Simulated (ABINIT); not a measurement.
# LiBr (Fm-3m): G0W0 in ABINIT against the exchange cutoff, part 2 of 2

Aim: move the exchange cutoff of a G0W0 run on LiBr (Fm-3m) over a wide range.

ABINIT 10.8.3; PBE and many-body steps on it, plane waves. Known limits of the many-body steps: not at the basis limit; no spin-orbit coupling; coarse k mesh.

So far. Step 2 (Screening, 4×4×4 mesh, 36 bands, screening to 130.6 eV): Local fields lower ε∞ by 15 %. On a Γ-centred mesh this coarse the value itself is usually too large, while a short band sum pulls it down.

## Step 5: 13.2 Ha

Level of this step: G0W0 on PBE, plane waves, norm-conserving pseudopotentials (ABINIT).

The self-energy is evaluated for the states that the input lists, and the levels follow from it, in one-shot runs by the linearised quasiparticle equation.

Input file run.abi:

```
acell 3*1.0 Angstrom
rprim 
  0.000000000000 2.750650000000 2.750650000000
  2.750650000000 0.000000000000 2.750650000000
  2.750650000000 2.750650000000 0.000000000000
ntypat 2
znucl 3 35
natom 2
typat 1 2
xred 
  0.000000000000 0.000000000000 0.000000000000
  0.500000000000 0.500000000000 0.500000000000
pp_dirpath "pseudos"
pseudos "Li.upf, Br.upf"
ecut 33
ngkpt 4 4 4
nshiftk 1
shiftk 0 0 0
kptopt 1
chksymbreak 0
istwfk *1
occopt 1
irdwfk 1
optdriver 4
nband 36
gwcalctyp 0
ecutsigx 13.2
symsigma 1
nkptgw 1
kptgw 
  0.0000000000 0.0000000000 0.0000000000
bdgw 
  3 9
ecuteps 4.8
irdscr 1
ppmodel 1
indata_prefix "in"
outdata_prefix "out"
tmpdata_prefix "tmp"
```

Run with:

```sh
$ OMP_NUM_THREADS=1 mpirun -n 4 abinit run.abi > log
```

Log:

```text
.Version 10.8.3 of ABINIT. v10.8.2 released Aug 2026.

 Symmetries : space group Fm -3 m (#225); Bravais cF (face-center cubic)
[... echo of the input left out ...]
== DATASET  1 ==================================================================
-   mpi_nproc: 4, omp_nthreads: 1 (-1 if OMP is not activated)

--- !DatasetInfo
iteration_state: {dtset: 1, }
dimensions: {natom: 2, nkpt: 8, mband: 36, nsppol: 1, nspinor: 1, nspden: 1, mpw: 2637, }
cutoff_energies: {ecut:  33.0, pawecutdg:  -1.0, }
[...]
7  11.140  -8.410  -3.721  -3.345   0.833  -0.200  -7.290   1.121  12.261
        8  11.140  -8.410  -3.721  -3.345   0.833  -0.200  -7.290   1.121  12.261
        9  11.140  -8.410  -3.721  -3.345   0.833  -0.200  -7.290   1.121  12.261

== END DATASET(S) ==============================================================
================================================================================

 -outvars: echo values of variables after computation  --------
           etotal      0.0000000000E+00
            nband          36
             nkpt           8
          spgroup         225
 [... the other variables as echoed above ...]

 Calculation completed.
```

Elapsed: 2.5 s, on 4 MPI ranks of Arm Neoverse V1, shared host; peak memory 0.11 GiB; 9.6 s of CPU time.

This step gave:

```
G0W0 gap on the points computed              : 6.896 eV
starting gap on the mesh                     : 4.938 eV
k of the valence top                         : 0, 0, 0
k of the conduction bottom                   : 0, 0, 0
least direct G0W0 gap on the computed points : 6.896 eV
```

The gap on the mesh goes from 4.94 eV to 6.90 eV, a correction of +1.96 eV.

## Step 6: 23.1 Ha

Changes to run.abi since step 5:

```diff
@@ -26,3 +26,3 @@
 gwcalctyp 0
-ecutsigx 13.2
+ecutsigx 23.1
 symsigma 1
```

Log:

```text
.Version 10.8.3 of ABINIT. v10.8.2 released Aug 2026.

 Symmetries : space group Fm -3 m (#225); Bravais cF (face-center cubic)
[... echo of the input left out ...]
== DATASET  1 ==================================================================
-   mpi_nproc: 4, omp_nthreads: 1 (-1 if OMP is not activated)

--- !DatasetInfo
iteration_state: {dtset: 1, }
dimensions: {natom: 2, nkpt: 8, mband: 36, nsppol: 1, nspinor: 1, nspden: 1, mpw: 2637, }
cutoff_energies: {ecut:  33.0, pawecutdg:  -1.0, }
[...]
7  11.140  -8.410  -3.721  -3.345   0.833  -0.200  -7.290   1.120  12.260
        8  11.140  -8.410  -3.721  -3.345   0.833  -0.200  -7.290   1.120  12.260
        9  11.140  -8.410  -3.721  -3.345   0.833  -0.200  -7.290   1.120  12.260

== END DATASET(S) ==============================================================
================================================================================

 -outvars: echo values of variables after computation  --------
           etotal      0.0000000000E+00
            nband          36
             nkpt           8
          spgroup         225
 [... the other variables as echoed above ...]

 Calculation completed.
```

It took 2.5 s on 4 MPI ranks; peak memory 0.12 GiB.

This step gave:

* G0W0 gap on the points computed: 6.876 eV
* starting gap on the mesh: 4.938 eV
* k of the valence top: 0, 0, 0
* k of the conduction bottom: 0, 0, 0
* least direct G0W0 gap on the computed points: 6.876 eV

Against the run before, the gap moves by −0.020 eV.

## Step 7: 33 Ha

Changes to run.abi since step 6:

```diff
@@ -26,3 +26,3 @@
 gwcalctyp 0
-ecutsigx 23.1
+ecutsigx 33
 symsigma 1
```

Log:

```text
.Version 10.8.3 of ABINIT. v10.8.2 released Aug 2026.

 Symmetries : space group Fm -3 m (#225); Bravais cF (face-center cubic)
[... echo of the input left out ...]
== DATASET  1 ==================================================================
-   mpi_nproc: 4, omp_nthreads: 1 (-1 if OMP is not activated)

--- !DatasetInfo
iteration_state: {dtset: 1, }
dimensions: {natom: 2, nkpt: 8, mband: 36, nsppol: 1, nspinor: 1, nspden: 1, mpw: 2637, }
cutoff_energies: {ecut:  33.0, pawecutdg:  -1.0, }
[...]
7  11.140  -8.410  -3.721  -3.345   0.833  -0.200  -7.290   1.120  12.260
        8  11.140  -8.410  -3.721  -3.345   0.833  -0.200  -7.290   1.120  12.260
        9  11.140  -8.410  -3.721  -3.345   0.833  -0.200  -7.290   1.120  12.260

== END DATASET(S) ==============================================================
================================================================================

 -outvars: echo values of variables after computation  --------
           etotal      0.0000000000E+00
            nband          36
             nkpt           8
          spgroup         225
 [... the other variables as echoed above ...]

 Calculation completed.
```

Run time: 2.5 s. Hardware: 4 MPI ranks; peak memory 0.14 GiB; 9.8 s of CPU time.

Numbers from this step:

| Property | Result |
| --- | --- |
| G0W0 gap on the points computed | 6.873 eV |
| starting gap on the mesh | 4.938 eV |
| k of the valence top | 0, 0, 0 |
| k of the conduction bottom | 0, 0, 0 |
| least direct G0W0 gap on the computed points | 6.873 eV |

Against the run before, the gap moves by −0.003 eV.

## Step 8: The runs together

Times are wall times on 4 MPI ranks of Arm Neoverse V1, shared host, good to a factor of about two. A run's time includes the screening step that it read.

```tsv
run	mesh	bands	screening cutoff (eV)	DFT gap (eV)	gap on the mesh (eV)	direct (eV)	ε∞ used	time
3.3 Ha	4×4×4	36	130.6	4.938	6.917	6.917	3.34	5.8 s
6.6 Ha	4×4×4	36	130.6	4.938	6.969	6.969	3.34	6.1 s
13.2 Ha	4×4×4	36	130.6	4.938	6.896	6.896	3.34	6.2 s
23.1 Ha	4×4×4	36	130.6	4.938	6.876	6.876	3.34	6.2 s
33 Ha	4×4×4	36	130.6	4.938	6.873	6.873	3.34	6.2 s
```

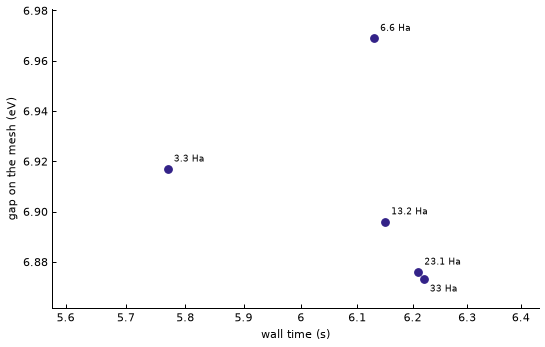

Result against wall time.

## Step 9: Summary of results

```
3.3 Ha       : 6.917 eV
6.6 Ha       : 6.969 eV
13.2 Ha      : 6.896 eV
23.1 Ha      : 6.876 eV
33 Ha        : 6.873 eV
known limits : not at the basis limit; no spin-orbit coupling; coarse k mesh
```

**Reading.** The setting moved: exchange cutoff. From 3.3 Ha to 33 Ha the gap moves by −0.04 eV, not steadily: it passes through 6.97 eV. It holds to 0.03 eV from 13.2 Ha on. Bands and screening cutoff are coupled, so a series along one setting does not show full convergence. Below the screening cutoff the correlation part is cut too. Bands and cutoff are finite, so the gap is not at the basis limit. The miss can reach some tenths of an eV and take either sign; the mesh is an error of its own. In the G0W0 runs levels were corrected at 1 k point alone, so a gap called «on the mesh» is the least over those, and an edge elsewhere would be missed. The 4×4×4 mesh is coarse for this cell, which bears on the long-range parts of exchange and screening. The many-body steps are scalar-relativistic: spin-orbit coupling is not in them.

[Paths, hosts, dates, memory and timing lines, banners, echoed tables and standing remarks are left out of the program output.]

[Logs are printed without paths, hosts, clocks, repeated set-up lines and the standing remarks that a program may print on its own settings, such as how far it seeks lower states.]

[Runs of the session that timed out or met a known fault of the program may be left out.]

[Hosts, paths, dates, database ids (printed as entryN), source tags and the programs' standing remarks are cut or masked in the printed files.]

[G0W0 gaps are taken among the corrected bands and points alone; a level outside them can change the order at an edge.]

[Where the unnamed code stands beside ABINIT at settings called matched, ABINIT's density can come from a denser mesh and the files from another edition; pairs whose starting gaps differed by over 0.03 eV were left out, so agreement reads better than it is.]
